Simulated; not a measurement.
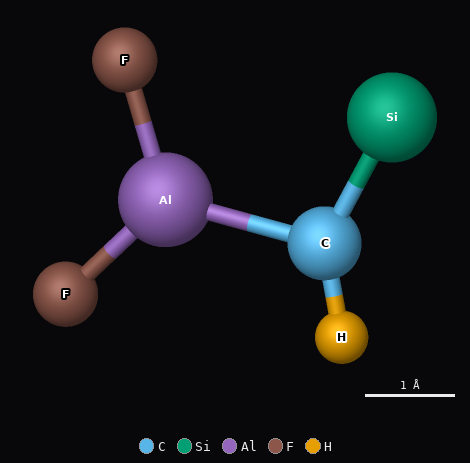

Figure 1. The structure (ball-and-stick view, seen at a tilt). Sticks mark near contacts. Bond lengths as drawn: Al–C 1.91 Å, Al–F 1.64 to 1.65 Å, C–H 1.09 Å and C–Si 1.69 Å.

## CHAlF2Si: single-point calculation

System: CHAlF2Si.
Method: RKS wB97M-V/def2-TZVPP.

The geometry comes from this level: PBE0-D4/def2-TZVP.

## The input
```yaml
crystal:
  periodic: [false, false, false]
  atoms:
    - {symbol: C, position_ang: [-0.804814, -0.141803, 0.819352]}
    - {symbol: Si, position_ang: [-0.971873, -1.819320, 0.860206]}
    - {symbol: Al, position_ang: [0.509382, 0.221354, -0.515172]}
    - {symbol: F, position_ang: [1.005660, 1.734625, -0.911072]}
    - {symbol: F, position_ang: [1.193691, -1.042402, -1.324606]}
    - {symbol: H, position_ang: [-1.187902, 0.760687, 1.287350]}
basis:
  gaussian: {orbitals: def2-TZVPP}
hamiltonian: {xc: {name: wB97M-V}}
```

Launch command:
```bash
dft run in.yaml --threads 2 --pin off --events-out ev --progress --plain --max-ram 4352MiB
```

## The program's output
```
Functional definition: wB97M-V
  name "wB97M-V"
  cite "Mardirossian & Head-Gordon, J. Chem. Phys. 144, 214110 (2016) doi:10.1063/1.4952647"
  cite "Becke, J. Chem. Phys. 107, 8554 (1997) doi:10.1063/1.475007"
  cite "Vydrov & Van Voorhis, J. Chem. Phys. 133, 244103 (2010) doi:10.1063/1.3521275"
  # Of w^i u^j: cxij and so on, Table III.
  parameter omega = 0.3/bohr
  parameter cx = 0.15
  parameter cx01 = 1.007
  parameter cx10 = 0.259
  parameter css00 = 0.443
  parameter css04 = -1.437
  parameter css10 = -4.535
  parameter css20 = -3.390
  parameter css43 = 4.278
  parameter cos00 = 1.000
  parameter cos10 = 1.358
  parameter cos20 = 2.924
  parameter cos21 = -8.812
  parameter cos60 = -1.390
  parameter cos61 = 9.142
  parameter b = 6.0
  parameter c = 0.01
  gx(w, u) = 1 - cx + cx01*u + cx10*w
  gss(w, u) = css00 + css04*u^4 + css10*w + css20*w^2 + css43*w^4*u^3
  gos(w, u) = cos00 + cos10*w + (cos20 + cos21*u)*w^2 + (cos60 + cos61*u)*w^6
  exchange = spin_sum(e_x_unif_sr(omega)*gx(b97_w, b97_u_x)) + cx*exact_x_sr(omega) + exact_x_lr(omega)
  correlation = spin_sum(e_c_pw_mod_same_spin*gss(b97_w, b97_u_same))
      + integral(e_c_pw_mod_opposite_spin*gos(b97_w_opposite, b97_u_opposite)) + vv10(b, c)
1114 factors; their error is unknown
229 factors; integrals over basis functions are off by at most 2.2e-5 eV
mean field evaluation 1: about -20956.1387 eV, gradient 6.8e1 eV
mean field evaluation 2: about -20953.5798 eV, gradient 7.7e1 eV
mean field evaluation 4: about -20965.1514 eV, gradient 2.4e0 eV
mean field evaluation 8: about -20965.1907 eV, gradient 1.8e-1 eV
mean field evaluation 16: about -20965.1908 eV, gradient 6.3e-5 eV
mean field -20965.19080360 eV, -770.4565513155 hartree, gradient 6.3e-5 eV, S^2 0.000000; 0 other end points of the search recorded, 0 dependent functions left out
reference -20965.19085193 eV, -770.4565530917 hartree; 26, 26 occupied and 165, 165 virtual orbitals, 1114 factors
Total energy: -20965.19085193 eV, -770.4565530917 hartree
```

## Summary

- outcome: converged
- total energy: −20965.1909 eV
- SCF solution under orbital rotations: stable
- hardware: 2 threads of Arm Neoverse V2, 23 GiB of memory available, shared host
- wall time: 9 s (CPU time 17 s)
- peak memory: 0.42 GiB
